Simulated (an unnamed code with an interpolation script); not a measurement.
# Density of states of Rb₂KInF₆: LDA and G₀W₀

Rb₂KInF₆, tetragonal, space group I4/m (No. 87), a = 6.421 Å and c = 9.101 Å. LDA levels and G₀W₀ quasiparticle levels, both computed with an electronic-structure code and interpolated to a dense mesh through Wannier functions; each level is drawn as a Gaussian (σ = 0.21 eV), and only the bands next to the gap are shown, the empty ones as far up as the interpolation can be trusted.

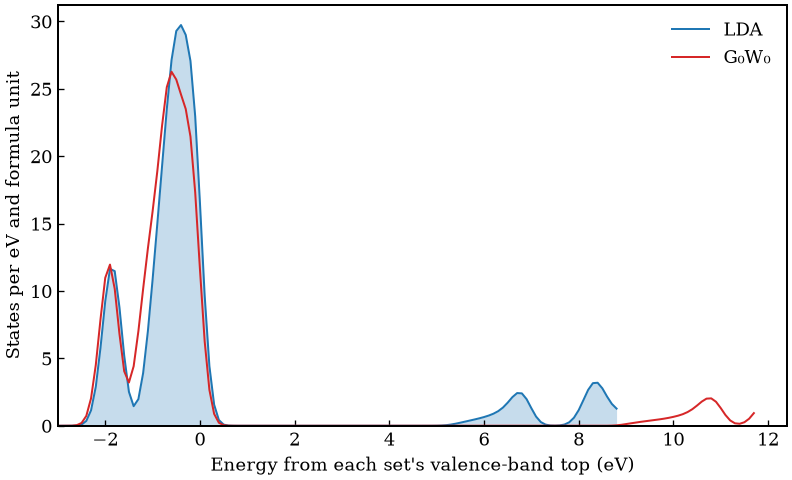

The quasiparticle correction widens the gap from 5.32 to 8.93 eV. The filled bands in the plot are 2.08 eV wide in LDA and 2.14 eV in G₀W₀. Basis and mesh are finite, so the G₀W₀ gap isn't fully converged. It also depends on the LDA levels that it starts from.

Wall times in the study that this comes from, which may hold more runs than are used here (LDA, KRb2InF6, 10 atoms, k-mesh 4×4×4, cutoff 420 eV), all on 1 × NVIDIA H100 80GB HBM3 (shared by up to 6 runs) with 2 threads of AMD EPYC 7R13 (Zen 3), shared host:

| run | empty bands | screening cutoff | frequencies | wall time |
| --- | --- | --- | --- | --- |
| SCF and Wannier overlaps | – | – | – | 5 min |
| G0W0 | 782 | 150 eV | contour deformation | 2.6 min |
